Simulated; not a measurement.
# V_K (site 1) in K2MoO4 (C2/m), charge −1, part 2 of 2

One charge state (−1) of a vacancy in K2MoO4 (C2/m), run in a cell of 56 host atoms with 1 K taken out.

Plane-wave PAW DFT, PBEsol; relaxation and single points of a defect supercell at fixed charge in a uniform background.

So far: Starting point; Relaxation, PBEsol.

## 3. Single point on the relaxed structure

Level of this step: plane-wave PAW DFT, PBEsol; single point of a charged defect supercell on the structure relaxed with PBEsol.

Defect states can disperse in a cell of this size, so the energy is taken again at a 2×2×2 shifted mesh, on the relaxed structure. This run also reports how far each state near the gap is spread.

The sampling is now a 2×2×2 shifted mesh.

Contents of qm1.point/input.yaml:

```yaml
crystal:
  checkpoint: "../qm1.relax.run"
  host: checkpoint
total_charge: -1
basis:
  ecutwfc: 420
  xc_grid: 2
hamiltonian:
  xc: pbesol
kpoints:
  mp_grid: { grid: [2, 2, 2], shift: [0.5, 0.5, 0.5] }
scf:
  occupations: { method: fermi_dirac, width: 0.01 }
  max_iter: 60
output:
  forces: true
  eigenvalues: true
  charged_corrections:
    epsilon: [2.71, 2.75, 2.72]
    static_epsilon: [[6.43, 0.0, -0.24], [0.0, 13.84, 0.0], [-0.24, 0.0, 5.46]]
    defect_position: [0.296278, 0.452684, 0.703722]
  eigenstates: { localisation: true }
  populations: true
  band_densities: [{ bands: [v1, v1] }, { bands: [c1, c1] }]
  write_density: true
  write_potential: true
  volumetric_format: npy
  elf: true
checkpoint:
  read: "../qm1.relax.run"
  write: "../qm1.point.run"
  compress: false
  write_wavefunctions: false
  write_every: 100000
```

The run is started by

```sh
dft run input.yaml --threads 4 --pin off --max-ram 7536MiB --backend cpu --events-out ev --progress --plain --runs-dir out
```

Numbers of over 12 decimals in the logs are rounded to 6 here.

What it wrote:

```text
[...]
crystal.checkpoint: the structure is that of <dir>, a `relax` run, at its step 5: its result, under pbesol at a charge of -1 e; 55 atoms read, 0 with a starting moment; crystal.structure_sha256 for this input is
[...]
Crystal: 55 atoms, lattice volume = 1005.578 Å³
Basis set: ecut = 420 eV, 19613 PW (Γ), exchange–correlation on 144×160×192 points (8 copies of the dense FFT grid, shifted against one another)
Bands: 275, of which v1, the nominal top of the filled ones, is band 220 counted from 1 (219 counted from 0)
Symmetry: 1 space group operations
[...]
k-points: 4 of 8 (time reversal used)
[...]
Stability of the state it starts from, as read at its close in the unpolarized treatment: not read negative (Ritz values of 1 − χ₀K, real part plus size of imaginary part, from 0.99 to 1.1, by its mixing steps under no symmetry)
[...]
iter 1 solved again at ethr=2.14e-7 eV; its pass at ethr=3.10e-3 eV (dr2=9.40e-4 eV) is discarded
[...]
SCF iter   6: F=-79896.842414 eV  HF=-79896.842414 eV  |F-HF|=2.62e-10  |Δ(HF+E_count)|=   1.87e-8  Δρ=1.25e-6  dr2=1.78e-8  ethr=2.27e-11  ⟨swp⟩=5.5  Hψ=6144  notcnv=0
SCF 1 converged in 6 iterations: F = -79896.842414 eV  dr2 = 1.78e-8
[...]
SCF converged after 6 iterations
Free energy (F): -79896.842414 eV
[...]
Internal energy: -79896.842414 eV  (E = F + TS)
E sigma→0 (E₀):  -79896.842414 eV
Fermi energy:    5.451560 eV
[...]
--- Forces (eV/Å), atoms counted from 1 ---
  atom   1  K     -0.00761387     0.00182181    -0.00088553
  atom   2  K     -0.00052599    -0.00043551    -0.00060873
  [... 1 atom left out ...]
  atom   4  K     -0.00463463    -0.00536586    -0.00327545
  [... 20 atoms left out ...]
  atom  25  O      0.00351197    -0.00026148     0.00191397
  [... 2 atoms left out ...]
  atom  28  O     -0.00179636     0.00270661    -0.00115493
  [... 6 atoms left out ...]
  atom  35  O     -0.00563521    -0.00128012     0.00079747
  [... 1 atom left out ...]
  atom  37  O      0.00082629    -0.00076658    -0.00102007
  [... 3 atoms left out ...]
  atom  41  O      0.00272585     0.00250572    -0.00063300
  [... 3 atoms left out ...]
  atom  45  O      0.00172553    -0.00478835    -0.00101451
  [... 2 atoms left out ...]
  atom  48  O     -0.00416011    -0.00148725     0.00139812
  [... 2 atoms left out ...]
  atom  51  O     -0.00436055    -0.00054812     0.00174980
  [... 4 atoms left out ...]
  max |Σ_I F_I| component: 2.39e-5 eV/Å
--- Charged-cell corrections in eV (Makov–Payne, q = -1.000 e, ε = [2.710, 2.750, 2.720] of the electrons, [[6.430, 0.000, -0.240], [0.000, 13.840, 0.000], [-0.240, 0.000, 5.460]] with the ions) ---
[...]
F Makov-Payne    = n/a  (the rows are of the electrons' constant alone; dft place-levels tells what screens the charge)
[...]
--- Band table (eV) ---
[...]
[... further k-points left out ...]
--- Löwdin populations: 55 sites ---
  site symbol       q [e]
     0      K      8.1847
     1      K      8.1912
  [... 1 atom left out ...]
     3      K      8.1853
  [... 20 atoms left out ...]
    24      O      6.6788
  [... 2 atoms left out ...]
    27      O      6.7066
  [... 6 atoms left out ...]
    34      O      6.7030
  [... 1 atom left out ...]
    36      O      6.6801
  [... 3 atoms left out ...]
    40      O      6.6687
  [... 3 atoms left out ...]
    44      O      6.6823
  [... 2 atoms left out ...]
    47      O      6.7139
  [... 2 atoms left out ...]
    50      O      6.7133
  [... 4 atoms left out ...]
  spilling = 0.006044 (of n_electrons = 440.000000)
--- Band densities, each state counted as filled ---
  window                                       electrons  max residual (eV)  cut levels
  bands: [v1, v1]                               2.000000             3.2e-9           0
  bands: [c1, c1]                               2.000000             2.9e-5           0
```

The job ended after 73 s (4 threads of Arm Neoverse V2, shared host; peak memory 4.9 GiB).

Reading the cycles: dr2 is the Hartree energy of the density residual (eV), the measure of convergence; HF is the Harris–Foulkes estimate of the energy, which meets the free energy F at convergence.

Under PBEsol at a 2×2×2 shifted mesh the largest force component on this structure is 0.01 eV/Å.

From eigenstates.tsv, first k-point; energies on the run's zero. The participation number counts the atoms that a state is spread over, of 55; bands count from 0.

| spin | band | energy (eV) | occupation | participation | largest share on | share |
| --- | --- | --- | --- | --- | --- | --- |
| both | 214 | 3.051 | 2.00 | 11.1 | O41 | 0.19 |
| both | 215 | 3.080 | 2.00 | 17.5 | O35 | 0.15 |
| both | 216 | 3.088 | 2.00 | 19.3 | O25 | 0.12 |
| both | 217 | 3.125 | 2.00 | 23.6 | O54 | 0.08 |
| both | 218 | 3.181 | 2.00 | 12.6 | O48 | 0.18 |
| both | 219 | 3.217 | 2.00 | 8.9 | O51 | 0.21 |
| both | 220 | 7.628 | 0.00 | 10.5 | Mo23 | 0.20 |
| both | 221 | 7.764 | 0.00 | 9.8 | Mo20 | 0.22 |
| both | 222 | 7.787 | 0.00 | 8.1 | Mo20 | 0.23 |
| both | 223 | 7.793 | 0.00 | 13.1 | Mo18 | 0.16 |
| both | 224 | 7.824 | 0.00 | 10.9 | Mo23 | 0.21 |

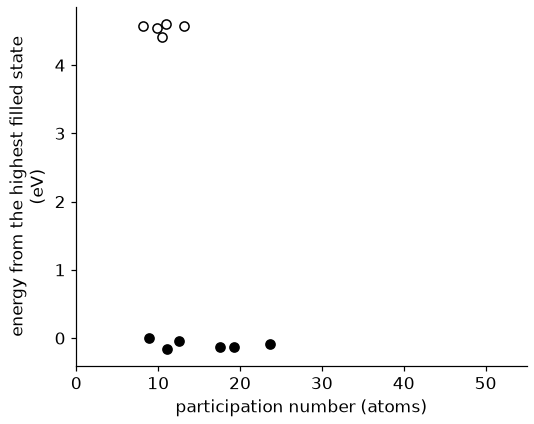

States next to the filling edge at the first k-point: energy against spread. Filled marks are occupied, open marks empty.

Under PBEsol at the first k-point of a 2×2×2 shifted mesh, the highest filled state is spread over 9 of 55 atoms, and the lowest empty one, 4.41 eV above it, is spread over 10 of 55 atoms.

Löwdin populations of the atoms near the centre, and their excess over far atoms of the same element, which can also hold differences between inequivalent host sites (the log counts sites from 0):

| atom | distance from the centre (Å) | electrons | excess |
| --- | --- | --- | --- |
| O41 | 2.79 | 6.669 | -0.044 |
| O25 | 2.79 | 6.679 | -0.034 |
| O37 | 2.80 | 6.680 | -0.032 |
| O45 | 2.96 | 6.682 | -0.030 |
| O35 | 3.02 | 6.703 | -0.009 |
| O28 | 3.05 | 6.707 | -0.006 |
| K1 | 3.29 | 8.185 | -0.009 |
| O51 | 3.32 | 6.713 | 0.001 |

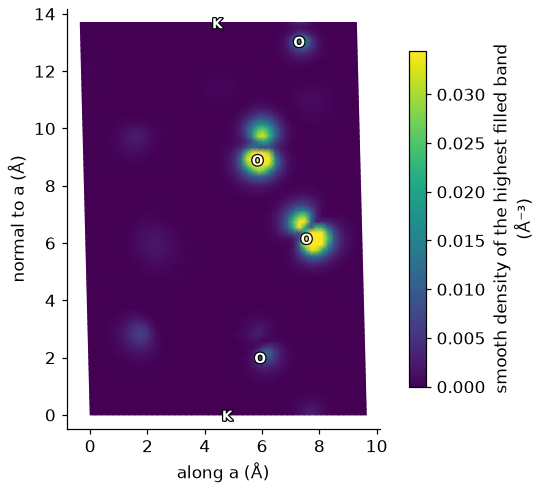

Smooth density of the highest filled band in the ac plane at fractional y = 0.453, through the centre, with atoms of K and O within 0.45 Å of it.

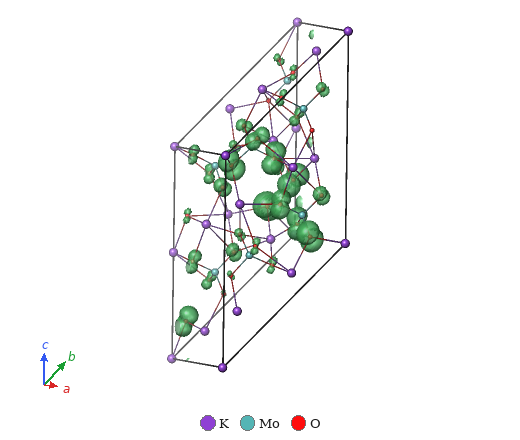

Surface of smooth density of the highest filled band = 0.013 Å⁻³, which holds about 70 % of the integral of its size. Bonds to atoms that aren't drawn are left out.

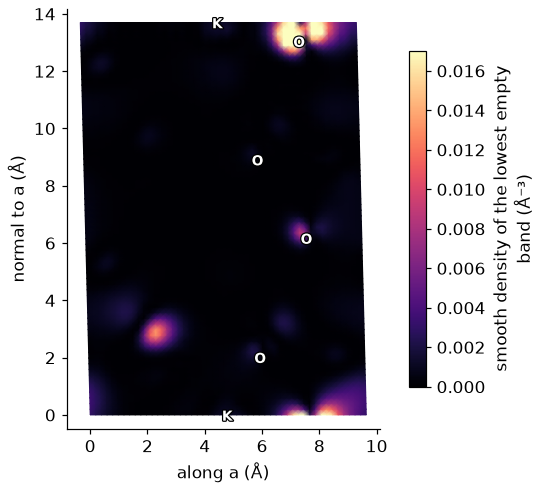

Smooth density of the lowest empty band in the ac plane at fractional y = 0.453, through the centre, with atoms of K and O within 0.45 Å of it.

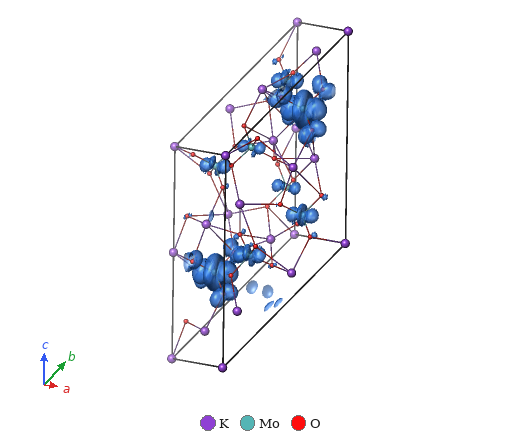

Surface of smooth density of the lowest empty band = 0.011 Å⁻³, which holds about 70 % of the integral of its size. Bonds to atoms that aren't drawn are left out.

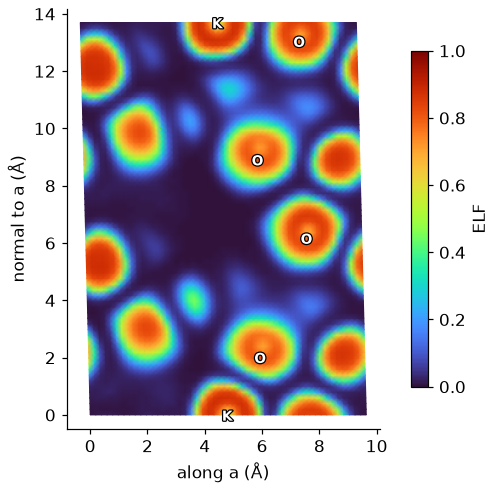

ELF in the ac plane at fractional y = 0.453, through the centre, with atoms of K and O within 0.45 Å of it. It is the smooth field of the valence electrons, not physical close to the nuclei.

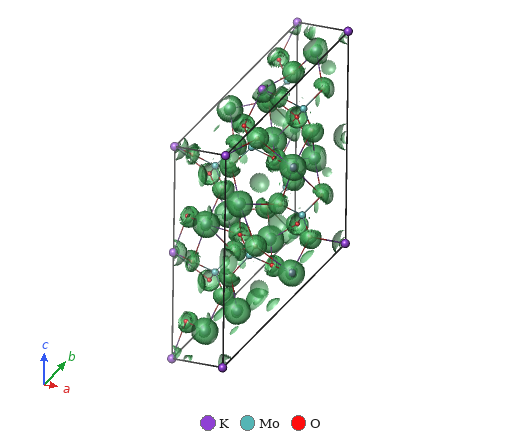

Surface of ELF = 0.81. Bonds to atoms that aren't drawn are left out.

From the caveats of place-levels on the PBEsol run of this state at a 2×2×2 shifted mesh, each cut to its opening words:

- charge −1: it parts from the run at its places by a charge that spreads by about 4.2 Å along one vector (1.6 Å or more is wide), by its potential at epsilon [2.71, 2.75, [...]
- charge −1: its displacements don't fall off away from the defect: farther atoms stand 0.045 Å off the host's places

## 4. Results

| Quantity | Value |
| --- | --- |
| charge | −1 |
| total moment | none, the run has no spin polarisation |
| energy gained in the first finished relaxation of this state as set up | 1.59 eV, from the randomly displaced start |
| largest displacement from the ideal sites | 0.40 Å |
| atoms nearest to the centre | O 2.79, O 2.79, O 2.80, O 2.96, O 3.02, O 3.05 Å |
| highest filled state at the first k-point | spread over 9 of 55 atoms |
| lowest empty state at the first k-point | 4.41 eV above it, spread over 10 of 55 atoms |

What this shows: At charge −1 the cell relaxes by 1.59 eV from its start (a figure that depends in part on that start) in its first finished relaxation; after the last one (PBEsol) atoms stand up to 0.40 Å from the ideal sites; at the first k-point the highest filled state is spread over 9 of 55 atoms and the lowest empty one lies 4.41 eV above it. place-levels (PBEsol) holds charge −1 at 0 μB, and puts (0/−1) at 0.12 eV above the valence top, with a gap of 4.33 eV. The energy fell by 1.592 eV from the randomly displaced start; against the sites as typed, K1 ends farthest off, by 0.40 Å, once the mean shift is taken out. Against a neutral run at the same places, place-levels reads the difference in charge as wide (4.22 Å where it is widest against the cell, wide from 1.62 Å); the carrier so read can be that of either run. Keep in mind: PBEsol makes the gap too small and tends to spread out bound carriers.

[Logs are printed without paths, hosts, clocks, repeated set-up lines and the standing remarks that a program may print on its own settings, such as how far it seeks lower states.]

[Hosts, paths, dates, database ids (printed as entryN), source tags and the programs' standing remarks are cut or masked in the printed files.]

[A defect's name tells the site on which it was built; relaxed atoms can leave that site.]

[For some hosts the program warned that the k-mesh of the response run may be too coarse for force constants and the static dielectric constant; such warnings are not shown here.]
